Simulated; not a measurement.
# How much light does one layer of TiO₂ absorb?

A sheet of TiO₂, a = 2.989 Å in the plane. Its cell was built from a single layer of TiS₂, with all S replaced by O. The response was computed with PBE, from independent transitions between the bands, on a mesh of 18 × 18 × 1 k-points, with Gaussian lines of 0.17 eV full width. The curve is for a free sheet in a vacuum, with light falling on it at a right angle.

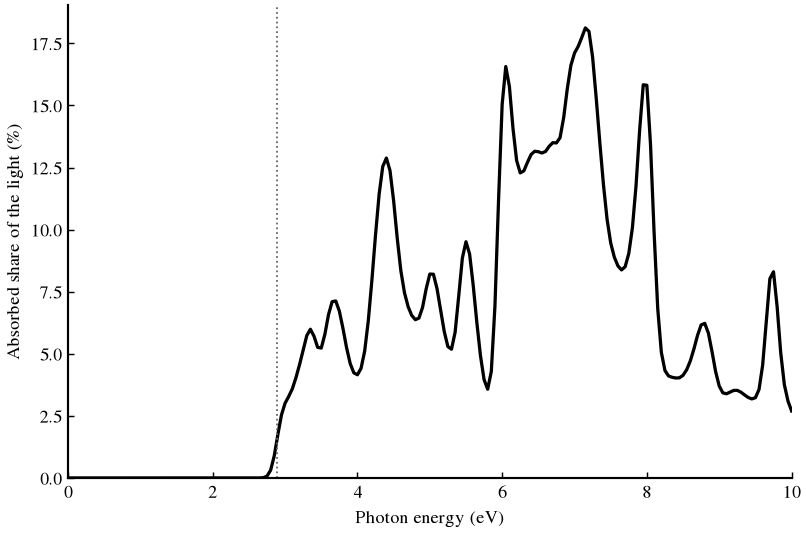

The dotted line marks the smallest vertical gap on the mesh, 2.89 eV. In the range drawn absorption is strongest at 7.2 eV, where the sheet takes up 18.1 % of the light. The first maximum lies at 3.3 eV with 6.0 %. At 4 eV it absorbs 4.2 %.

The attraction between electron and hole, which binds excitons especially strongly in sheets, is left out. Local fields are left out too. PBE as a rule gives too small a gap, which the missing attraction, strong in sheets, offsets in part. Whether the sheet is stable in this form isn't tested.

The run (SCF and optical response, PBE, TiO2, 3 atoms, k-mesh 10×10×1, cutoff 420 eV, dense mesh 18×18×1) took 17 s on 4 threads of Intel Xeon Platinum 8488C (Sapphire Rapids), shared host.
